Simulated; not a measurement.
## Run report: CH$_{5}$ClGaN, single-point calculation

- system: CH$_{5}$ClGaN
- method: RKS PBE0-D4/def2-TZVPP

The geometry is the reactant side of a reaction. The reaction was set up to form N2–H4 and to break Ga1–N2 and C3–H4 (atoms counted from 1 in the order of the input); sticks are drawn by distance alone. The geometry comes from this level: PBE0-D4/def2-TZVP.

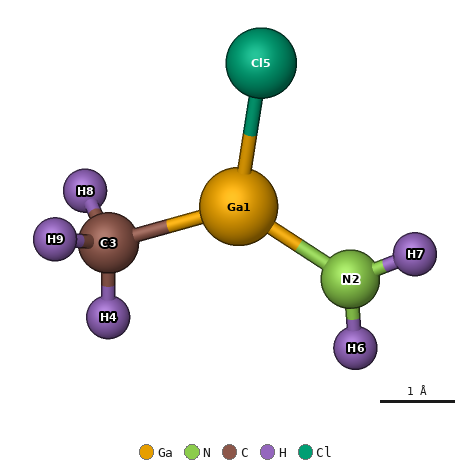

*The input geometry (ball-and-stick view, seen at a tilt; atoms are numbered from 1 in the order of the input). Sticks mark near contacts.*

Bond lengths as drawn: Cl–Ga 2.16 Å, C–Ga 1.95 Å, C–H 1.09 Å, Ga–N 1.80 Å and H–N 1.00 to 1.01 Å.

Input file
```yaml
crystal:
  periodic: [false, false, false]
  atoms:
    - {symbol: Ga, position_ang: [0.040858, 0.291353, 0.468735]}
    - {symbol: N, position_ang: [1.815630, -0.032567, 0.439444]}
    - {symbol: C, position_ang: [-1.306565, -0.290695, -0.809049]}
    - {symbol: H, position_ang: [-0.866558, -0.882214, -1.612457]}
    - {symbol: Cl, position_ang: [-0.544541, 1.479551, 2.174112]}
    - {symbol: H, position_ang: [2.286483, -0.566373, -0.270004]}
    - {symbol: H, position_ang: [2.441928, 0.311023, 1.146963]}
    - {symbol: H, position_ang: [-1.804815, 0.579704, -1.239413]}
    - {symbol: H, position_ang: [-2.062321, -0.889881, -0.298330]}
basis:
  gaussian: {orbitals: def2-TZVPP}
hamiltonian: {xc: pbe0, dispersion: d4}
output: {orbitals: {seedname: orbitals}}
```

Launched with:
```bash
dft run in.yaml --threads 4 --pin off --events-out ev --progress --plain --max-ram 9574MiB
```

Output
```
Functional definition: PBE0
  name "PBE0"
  cite "Adamo & Barone, J. Chem. Phys. 110, 6158 (1999) doi:10.1063/1.478522"
  cite "Perdew, Burke & Ernzerhof, Phys. Rev. Lett. 77, 3865 (1996) doi:10.1103/PhysRevLett.77.3865"
  parent pbe
  parameter a = 0.25
  parameter kappa = 0.804
  parameter beta = 0.06672455060314922
  exchange = (1 - a)*pbe_x(kappa = kappa, mu = beta*pi^2/3) + a*exact_x
  correlation = pbe_c(beta = beta)
1368 factors; their error is unknown
mean field evaluation 1: about -67486.5964 eV, gradient 8.1e1 eV
mean field evaluation 2: about -67468.4766 eV, gradient 1.1e2 eV
mean field evaluation 4: about -67498.8473 eV, gradient 7.2e0 eV
mean field evaluation 8: about -67498.9619 eV, gradient 1.6e-1 eV
mean field evaluation 16: about -67499.1800 eV, gradient 8.8e-5 eV
mean field -67499.18002755 eV, -2480.5491134251 hartree, gradient 8.8e-5 eV, S^2 0.000000; 0 other end points of the search recorded, 0 dependent functions left out
reference -67499.18005817 eV, -2480.5491145503 hartree; 33, 33 occupied and 189, 189 virtual orbitals, 1368 factors
Total energy: -67499.33588191 eV, -2480.5548409669 hartree
```

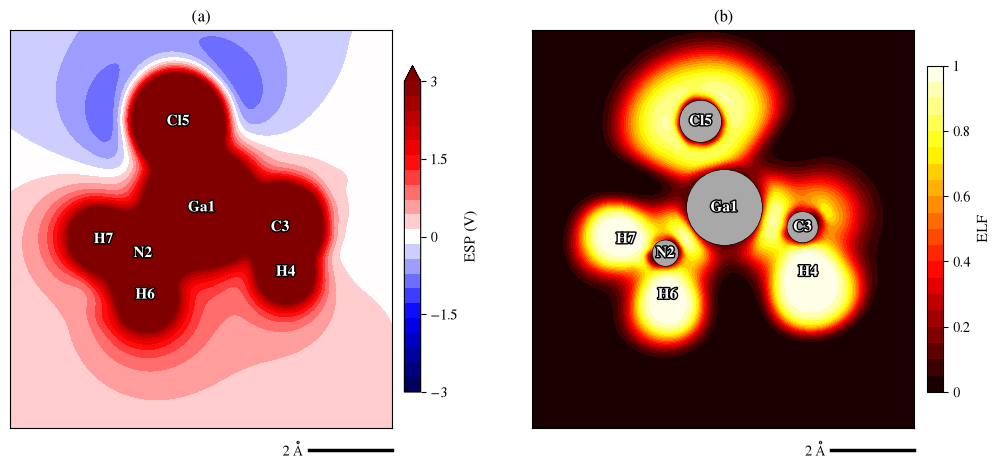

*(a) electrostatic potential; (b) ELF on the plane of atoms N2, Ga1 and C3. Grey discs, where drawn, cover atomic cores.*

The section cuts through Ga, N, C, H and Cl sites. Ga–N (1.80 Å): the ELF peaks at about 0.90 in the valence shell of N, 0.6 Å from its nucleus, and is about 0.30 at the midpoint. C–Ga (1.95 Å): the ELF peaks at about 0.90 in the valence shell of C, 0.7 Å from its nucleus, and is about 0.55 at the midpoint. Ga–Cl (2.16 Å): the ELF peaks at about 0.85 in the valence shell of Cl, 0.8 Å from its nucleus, and is about 0.60 at the midpoint. N–H (1.00 Å): the ELF climbs to about 1 towards the hydrogen, as it does in any bond to H (a covalent bond by its length).

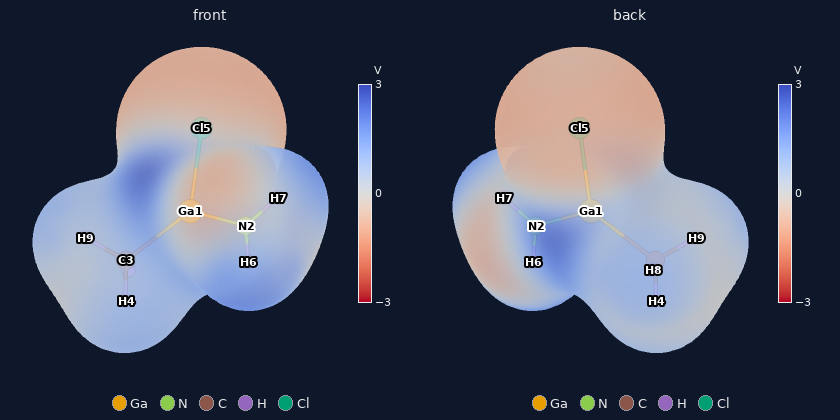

*The molecular electrostatic potential painted on the density surface at 0.002 e/bohr³, seen at a tilt and from behind; red is negative and blue positive.*

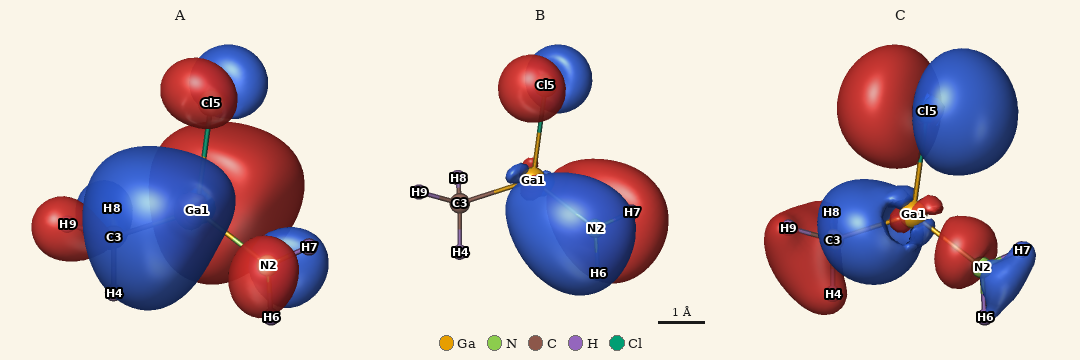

*Three frontier orbitals at ±0.08 Å⁻³ᐟ² (blue and red are the two phases).*

C is the HOMO−1 (−8.32 eV). B is the HOMO (−7.52 eV). A is the LUMO (−0.15 eV). It lies mainly on Ga1 (65 %), N2 (10 %) and Cl5 (10 %). The HOMO–LUMO gap is 7.37 eV between the orbital energies.

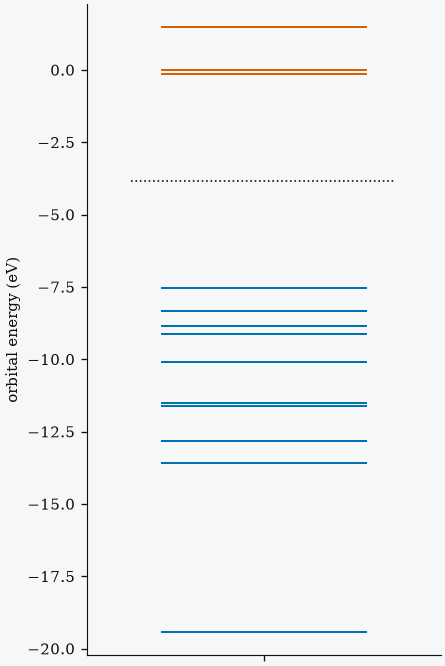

*Orbital energies near the frontier; the dotted line parts filled from empty levels, and levels within 0.02 eV of each other stand side by side.*

Highest filled −7.52 eV, lowest empty −0.15 eV, 7.37 eV apart.

Results in brief

| quantity | value |
| --- | --- |
| outcome | converged |
| total energy | −67499.3359 eV |
| mean-field energy | −67499.1801 eV |
| dispersion energy | −0.1558 eV |
| SCF solution under orbital rotations | stable |
| HOMO | −7.52 eV |
| LUMO | −0.15 eV |
| hardware | 4 threads of Arm Neoverse N1, 23 GiB of memory available, shared host |
| wall time | 4.2 s (CPU time 16 s) |
| peak memory | 0.57 GiB |
